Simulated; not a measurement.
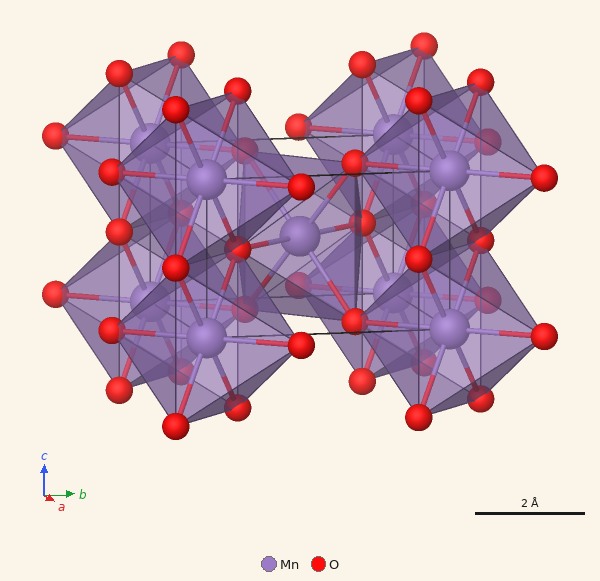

Figure 1. The input geometry (polyhedral view of the cell of the calculation, seen slightly off an axis; polyhedra are completed across the faces of the cell).

# MnO₂: single-point calculation

- system: MnO₂ (Pnnm, 6 atoms in the cell)
- method: DFT PBE, scalar-relativistic, plane waves, PAW, spin-polarised

The structure derives from a Materials Project entry. It belongs to a series of runs on one base structure; here: volume fm: 1.1 V/V0. Figures and captions count atoms from 1; the log counts them from 0 in places.

Input
```yaml
crystal:
  lattice:
    - [4.4703674623, 0.0, 0.0]
    - [0.0, 4.6063566382, 0.0]
    - [0.0, 0.0, 2.9548778816]
  atoms:
    - { symbol: Mn, position: [0.0, 0.0, 0.0], spin: 4.0 }
    - { symbol: Mn, position: [0.5, 0.5, 0.5], spin: 4.0 }
    - { symbol: O, position: [0.78600764, 0.17703733, 0.5] }
    - { symbol: O, position: [0.71399236, 0.67703733, 0.0] }
    - { symbol: O, position: [0.28600764, 0.32296267, 0.0] }
    - { symbol: O, position: [0.21399236, 0.82296267, 0.5] }
basis:
  ecutwfc: 420
kpoints:
  mp_grid: { grid: [8, 8, 12] }
hamiltonian:
  xc: pbe
scf:
  occupations: { method: gaussian, width: 0.01 }
  lower_state_search: "off"
output:
  forces: true
  stress: true
  eigenvalues: true
  populations: true
magnetization:
  spin_polarized: true
```

Command:
```bash
dft run input.yaml --threads 1 --pin off --max-ram 2560MiB --backend cpu --events-out ev --progress --plain --runs-dir out
```

Output
```
Engine: dft, aarch64-unknown-linux-gnu
Pseudopotentials: kind: paw
Pseudopotential: Mn, paw, valence charge 15, recommended cutoff 420 eV (normal), Mn.paw
Pseudopotential: O, paw, valence charge 6, recommended cutoff 420 eV (normal), O.paw
Functional definition: PBE
  parameter kappa = 0.804
  parameter beta = 0.06672455060314922
  exchange = pbe_x(kappa = kappa, mu = beta*pi^2/3)
  correlation = pbe_c(beta = beta)
Crystal: 6 atoms, lattice volume = 60.847 Å³
Basis set: ecut = 420 eV, 1189 PW (Γ), exchange–correlation on 60×64×40 points (8 copies of the dense FFT grid, shifted against one another)
Bands: 38, of which v1, the nominal top of the filled ones, is band 27 counted from 1 (26 counted from 0)
Symmetry: 8 space group operations
Space group: Pnnm (ITA 58), of the structure as read, at distance tolerance 3.9e-5 Å
Magnetic group: BNS 58.393 (UNI 491), of the structure as read, at distance tolerance 3.9e-5 Å
k-points: 175 of 768
Non-local potential: Mn, projectors of the file, l = 0: 3, l = 1: 2, l = 2: 3, l = 3: 1
Non-local potential: O, projectors of the file, l = 0: 2, l = 1: 2, l = 2: 1
PAW form: soft (Blöchl's): semilocal exchange-correlation on the pseudo side does not see the compensation charge
PAW one-centre angular grid: Mn, 590 points (default); XC on 64 Gauss nodes
PAW one-centre angular grid: O, 110 points (default); XC on 64 Gauss nodes
Initial density: superposition of atomic densities (chi_scale 0.1, normalization cell, long waves kept (reshape's long-wave potential 0.00 eV rms))
Starting moments: Σ|m| = 8 μB on 2 of 6 sites
Initial wavefunctions: pseudopotential atomic-orbital guess
Functional: x = pbe(κ = 0.804, μ = 0.2195149727645171), c = pbe(β = 0.06672455060314922)
SCF iter   1: F=—  HF=-10070.496773 eV  |F-HF|=—  |Δ(HF+E_count)|=         —  Δρ=2.47e-1 (↑1.14e-1 ↓2.47e-1)  dr2=7.21e1  dr2_m=4.03e0  M=4.275 μB ∫|m|=4.861 μB  β_m=0.30  ethr=3.10e-3  ⟨swp⟩=5.5  Hψ=46399  notcnv=0  defer=1
preconditioner: auto → Kerker (q_TF=auto, 2.675 Å⁻¹)  [metal: Δε(μ)=0.000 eV  Ē_g=11.689 eV  σ=0.010 eV  W_gap=0.03  n_scr=18 (ndim 8)  ℏωp=29.3 eV  f_vac=0.000  D(μ)=15.70/eV (n_scr^D=316)]
spin=Collinear: Kerker preconditioning applied to the charge; magnetization (m = ρ↑ − ρ↓) channel mixes plain (no charge-response kernel on spin).
SCF iter   2: F=—  HF=-10069.219399 eV  |F-HF|=—  |Δ(HF+E_count)|=    1.28e0  Δρ=1.40e-1 (↑1.40e-1 ↓7.59e-2)  dr2=1.90e1  dr2_m=1.44e0  M=6.000 μB ∫|m|=6.532 μB  β_m=0.30  ethr=3.10e-3  ⟨swp⟩=3.3  Hψ=31679  notcnv=0  defer=1357
preconditioner: auto → Resta (q_TF=auto, 2.675 Å⁻¹)  ε∞=6.1  [insulator: Δε(μ)=0.180 eV  Ē_g=12.951 eV  σ=0.010 eV  W_gap=1.00  n_scr=18 (ndim 8)  ℏωp=29.3 eV  f_vac=0.000  D(μ)=0.00/eV (n_scr^D=0)  ε∞_Penn≈6.1]
spin=Collinear: Resta preconditioning applied to the charge; magnetization (m = ρ↑ − ρ↓) channel mixes plain (no charge-response kernel on spin).
SCF iter   3: F=—  HF=-10066.965472 eV  |F-HF|=—  |Δ(HF+E_count)|=    2.25e0  Δρ=7.43e-2 (↑7.43e-2 ↓3.37e-2)  dr2=3.20e0  dr2_m=8.01e-1  M=6.000 μB ∫|m|=6.668 μB  β_m=0.30  ethr=3.10e-3  ⟨swp⟩=3.2  Hψ=28035  notcnv=0  defer=1388
Mixer restart at iter 3: flushing history
spin-set hold released at iteration 3 (the charge has settled, or the pull on large starting moments outlasts its swing): the magnetisation degrees of freedom join the quasi-Newton model from the next iteration; the mixer history was flushed
SCF iter   4: F=—  HF=-10066.928405 eV  |F-HF|=—  |Δ(HF+E_count)|=   3.71e-2  Δρ=3.40e-2 (↑2.50e-2 ↓3.40e-2)  dr2=5.70e-1  dr2_m=3.18e-1  M=6.000 μB ∫|m|=6.628 μB  β_m=0.32  ethr=3.10e-3  ⟨swp⟩=3.3  Hψ=25724  notcnv=0  defer=1390
SCF iter   5: F=—  HF=-10067.025806 eV  |F-HF|=—  |Δ(HF+E_count)|=   9.74e-2  Δρ=3.20e-2 (↑3.20e-2 ↓1.63e-2)  dr2=2.91e-1  dr2_m=2.33e-1  M=6.000 μB ∫|m|=6.566 μB  β_m=0.35  ethr=1.06e-3  ⟨swp⟩=2.2  Hψ=16067  notcnv=0  defer=1377
SCF iter   6: F=—  HF=-10067.194675 eV  |F-HF|=—  |Δ(HF+E_count)|=   1.69e-1  Δρ=1.12e-2 (↑1.12e-2 ↓1.11e-2)  dr2=3.51e-2  dr2_m=5.62e-2  M=6.000 μB ∫|m|=6.443 μB  β_m=0.69  ethr=5.39e-4  ⟨swp⟩=3.3  Hψ=22951  notcnv=0  defer=1376
SCF iter   7: F=—  HF=-10067.248715 eV  |F-HF|=—  |Δ(HF+E_count)|=   5.40e-2  Δρ=2.61e-3 (↑1.71e-3 ↓2.61e-3)  dr2=2.96e-3  dr2_m=1.68e-3  M=6.000 μB ∫|m|=6.289 μB  β_m=0.83  ethr=6.50e-5  ⟨swp⟩=2.7  Hψ=23519  notcnv=0  defer=1377
SCF iter   8: F=—  HF=-10067.250668 eV  |F-HF|=—  |Δ(HF+E_count)|=   1.95e-3  Δρ=1.44e-3 (↑1.05e-3 ↓1.44e-3)  dr2=3.03e-3  dr2_m=9.84e-5  M=6.000 μB ∫|m|=6.274 μB  β_m=0.81  ethr=5.49e-6  ⟨swp⟩=2.0  Hψ=24771  notcnv=0  defer=1390
SCF iter   9: F=—  HF=-10067.250332 eV  |F-HF|=—  |Δ(HF+E_count)|=   3.36e-4  Δρ=2.35e-4 (↑1.29e-4 ↓2.35e-4)  dr2=4.25e-5  dr2_m=1.13e-5  M=6.000 μB ∫|m|=6.269 μB  β_m=0.88  ethr=5.49e-6  ⟨swp⟩=2.1  Hψ=15827  notcnv=0  defer=1390
SCF iter  10: F=—  HF=-10067.250348 eV  |F-HF|=—  |Δ(HF+E_count)|=   1.54e-5  Δρ=1.01e-4 (↑8.03e-5 ↓1.01e-4)  dr2=1.56e-5  dr2_m=3.23e-7  M=6.000 μB ∫|m|=6.267 μB  β_m=0.94  ethr=7.88e-8  ⟨swp⟩=2.2  Hψ=18315  notcnv=0  defer=1390
SCF iter  11: F=—  HF=-10067.250348 eV  |F-HF|=—  |Δ(HF+E_count)|=   1.53e-8  Δρ=1.92e-5 (↑1.92e-5 ↓9.43e-6)  dr2=3.10e-7  dr2_m=2.79e-8  M=6.000 μB ∫|m|=6.267 μB  β_m=0.93  ethr=2.89e-8  ⟨swp⟩=1.0  Hψ=11962  notcnv=0  defer=1390
SCF iter  12: F=-10067.250348 eV  HF=-10067.250348 eV  |F-HF|=1.21e-8  |Δ(HF+E_count)|=   1.93e-7  Δρ=7.74e-6 (↑4.27e-6 ↓7.74e-6)  dr2=5.91e-8  dr2_m=7.54e-9  M=6.000 μB ∫|m|=6.267 μB  ethr=1.85e-10  ⟨swp⟩=9.6  Hψ=59756  notcnv=0
SCF 1 converged in 12 iterations: F = -10067.250348 eV  dr2 = 5.91e-8
  greatest PAW one-centre occupation: 1.000 electrons in one spin orbital (limit 2), on the Mn atom at site 1 (counted from 0), in its partial waves of l = 0
```

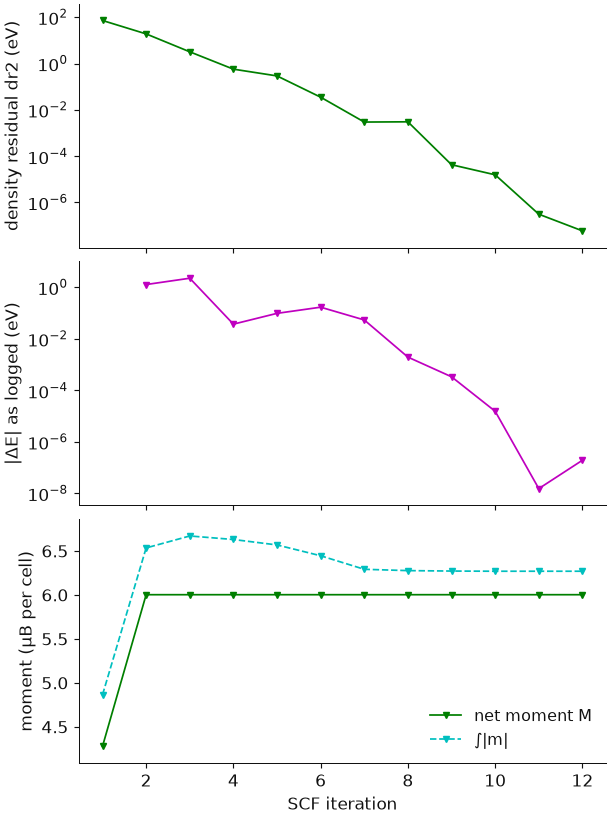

Figure 2. Convergence of the self-consistent field: density residual dr2, size of the energy change and magnetic moment against the SCF iteration. The residual falls almost steadily, with no more than small rises. The net moment goes from 4.3 to 6.0 μB per cell.

```
SCF converged after 12 iterations
Magnetization: 6.0000 μB (30.0000 up, 24.0000 down)
Absolute magnetization: 6.2948 μB (∫|ρ↑−ρ↓|, with the PAW one-centre terms)
Spin contamination: 0.0894 ħ² per cell (⟨S²⟩ above its minimum at these occupations)
Per-site moments (μB) at R_I (Å): [(2.4989123650671634, 0.8001853277835207), (2.4989123650671643, 0.8001853277835207), (0.05846864133740421, 0.8001853277835207), (0.05846864133740437, 0.8001853277835207), (0.05846864133740419, 0.8001853277835207), (0.058468641337404176, 0.8001853277835207)]
Free energy (F): -10067.250348 eV
Harris-Foulkes:  -10067.250348 eV  (|F-HF|=1.21e-8)
Internal energy: -10067.250338 eV  (E = F + TS)
E sigma→0 (E₀):  -10067.250343 eV
Entropy (-TS):   -0.000010 eV (-0.002 meV/atom)
Fermi energy:    9.205950 eV
--- Per-component energies (eV) ---
  E_band       = -652.696952
  E_kinetic    = 1288.215126
  E_local      = -5664.133557  (includes V_loc(G=0)·N_el)
  E_nonlocal   = 666.768211
  E_hartree    = 2218.949963
  E_xc         = -517.682869
  E_vxc        = -661.216736  (∫ρ·V_xc dr)
  E_paw        = -3221.515847  (= ΣΔE_a)
  E_vpaw       = -720.225449  (= ΣTr[D̂ρ^β])
  E_aug_tail   = 0.009564  (compensation charges beyond the density's cutoff)
  E_ewald      = -4837.860930
  E_smearing   = -0.000010  (= −TS)
  E_closure    = 0.000000  (closes the sum)
  Σ components = -10067.250348   (vs F -10067.250348, Δ=0.00e0)
--- Forces (eV/Å), atoms counted from 1 ---
  atom   1  Mn    -0.00000000     0.00000000     0.00000000
  atom   2  Mn     0.00000000     0.00000000     0.00000000
  atom   3  O      0.27812491    -0.21267215    -0.00000000
  atom   4  O     -0.27812491    -0.21267215     0.00000000
  atom   5  O      0.27812491     0.21267215     0.00000000
  atom   6  O     -0.27812491     0.21267215     0.00000000
  max |Σ_I F_I| component: 2.78e-17 eV/Å
--- Stress (GPa, compression-positive) ---
      -12.612577       0.000000       0.000000
        0.000000     -12.576318      -0.000000
       -0.000000      -0.000000     -17.019089
  P = ⅓ Tr σ = -14.0693 GPa (-140.693 kbar)
--- Band table (eV; the first three rows and the last of 350) ---
  k-point 0 ↑: bands = ["-72.6074", "-72.6058", "-41.3263", "-41.3212", "-41.2780", "-41.2707", "-41.2040", "-41.1976", "-9.9699", "-8.3728", "-8.0708", "-8.0617", "1.9977", "2.6446", "3.3188", "3.9916", "4.0277", "5.4102", "5.9323", "6.1805", "6.5500", "6.7517", "6.7973", "6.8571", "6.9709", "7.8219", "8.2781", "8.3260", "8.7108", "8.7186", "9.1998", "11.6870", "11.6948", "12.2765", "16.2071", "19.7045", "20.0681", "22.0535"]
  k-point 1 ↑: bands = ["-72.6070", "-72.6054", "-41.3312", "-41.3263", "-41.2772", "-41.2700", "-41.2035", "-41.1973", "-9.9112", "-8.3565", "-8.0787", "-8.0698", "2.0867", "2.7048", "3.3896", "3.9158", "3.9923", "5.5479", "5.8535", "6.0227", "6.4148", "6.6623", "6.7405", "6.7509", "7.0418", "7.7748", "8.3800", "8.4147", "8.6484", "8.7974", "9.2395", "11.5426", "11.5593", "12.1850", "16.4550", "19.9784", "20.3290", "22.1715"]
  k-point 2 ↑: bands = ["-72.6059", "-72.6045", "-41.3448", "-41.3404", "-41.2747", "-41.2682", "-41.2023", "-41.1966", "-9.7427", "-8.3177", "-8.1006", "-8.0920", "2.3419", "2.8732", "3.5987", "3.7875", "3.9349", "5.2115", "5.8269", "5.9796", "6.1708", "6.3976", "6.5150", "6.7477", "7.0856", "7.6888", "8.4581", "8.5949", "8.6019", "8.8481", "9.4323", "11.2150", "11.2511", "11.9128", "17.1250", "20.7006", "21.0038", "22.4414"]
  k-point 174 ↓: bands = ["-69.4169", "-69.4169", "-38.3131", "-38.3131", "-38.1557", "-38.1557", "-38.0790", "-38.0790", "-8.2991", "-8.2991", "-8.1827", "-8.1827", "3.3806", "3.3806", "3.9372", "3.9372", "4.9658", "4.9658", "5.5900", "5.5900", "7.7861", "7.7861", "7.9829", "7.9829", "10.5059", "10.5059", "10.6078", "10.6078", "10.9148", "10.9148", "12.1337", "12.1337", "12.3809", "12.3809", "21.0057", "21.0057", "22.0877", "22.0877"]
--- Löwdin populations: 6 sites ---
  site symbol       q [e]    m [muB]
     0     Mn     13.5926     2.8005
     1     Mn     13.5926     2.8005
     2      O      6.6534     0.0891
     3      O      6.6534     0.0891
     4      O      6.6534     0.0891
     5      O      6.6534     0.0891
  spilling = 0.003727 (of n_electrons = 54.000000)
```

File populations.tsv
```
# site	symbol	l	j	q_up	q_dn
# orbitals = lowdin
# n_electrons = 54.000000
# spilling = 0.003727
0	Mn	0_3S	-	0.999460	0.999526
0	Mn	0_4S	-	0.216609	0.195868
0	Mn	1_3P	-	2.997532	2.997734
0	Mn	2_3D	-	3.982969	1.202939
1	Mn	0_3S	-	0.999460	0.999526
1	Mn	0_4S	-	0.216609	0.195868
1	Mn	1_3P	-	2.997532	2.997734
1	Mn	2_3D	-	3.982969	1.202939
2	O	0_2S	-	0.910172	0.903324
2	O	1_2P	-	2.461084	2.378792
3	O	0_2S	-	0.910172	0.903324
3	O	1_2P	-	2.461084	2.378792
4	O	0_2S	-	0.910172	0.903324
4	O	1_2P	-	2.461084	2.378792
5	O	0_2S	-	0.910172	0.903324
5	O	1_2P	-	2.461084	2.378792
```

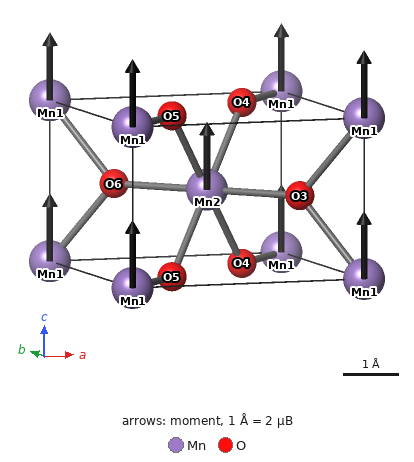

Figure 3. Magnetic moments of the sites as black arrows (ball-and-stick view of the cell of the calculation, seen slightly off an axis; atoms are numbered from 1 in the order of the input); small moments hardly show. The run is collinear, so the axis drawn is arbitrary. Site moments: Mn1, Mn2 (2.50 μB); all 4 O atoms (0.06 μB). They are counted near the atoms and needn't add up to the moment of the cell.

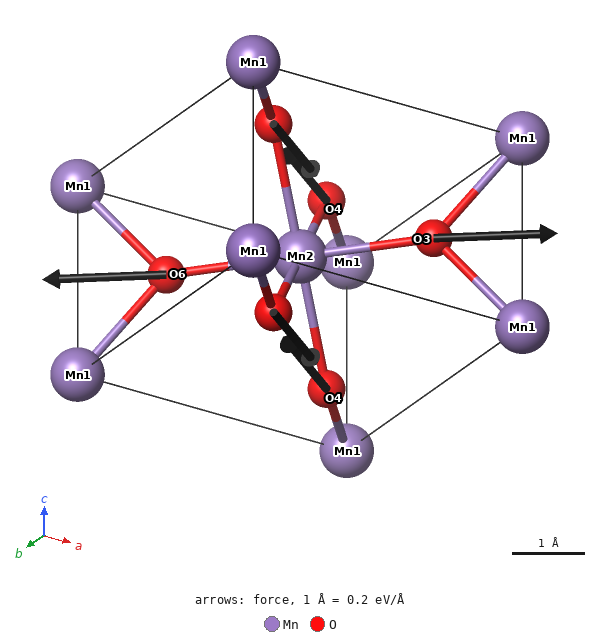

Figure 4. Forces on the atoms as black arrows (ball-and-stick view of the cell of the calculation, seen at an oblique angle; atoms are numbered from 1 in the order of the input). The largest act on all 4 O atoms (0.35 eV/Å). The geometry is not a stationary point of this energy.

Results in brief

```json
{"quantity": "outcome", "value": "converged"}
{"quantity": "space group (tolerance 0.01 Å)", "value": "Pnnm (58)"}
{"quantity": "electrons treated", "value": "54"}
{"quantity": "free energy", "value": "−10067.2503 eV"}
{"quantity": "Fermi energy", "value": "9.206 eV"}
{"quantity": "gap on the k-point mesh", "value": "none (metallic)"}
{"quantity": "net moment of the cell", "value": "6.00 μB"}
{"quantity": "integrated absolute moment", "value": "6.29 μB"}
{"quantity": "pressure", "value": "−14.07 GPa"}
{"quantity": "largest force (length of the vector)", "value": "0.350 eV/Å"}
{"quantity": "hardware", "value": "1 thread of Arm Neoverse V1, 24 GiB of memory available, shared host"}
{"quantity": "wall time", "value": "65 s"}
{"quantity": "peak memory", "value": "0.71 GiB"}
```

Notes

The cell is under a tension of 14.1 GPa at this level, so it is not at its equilibrium volume.
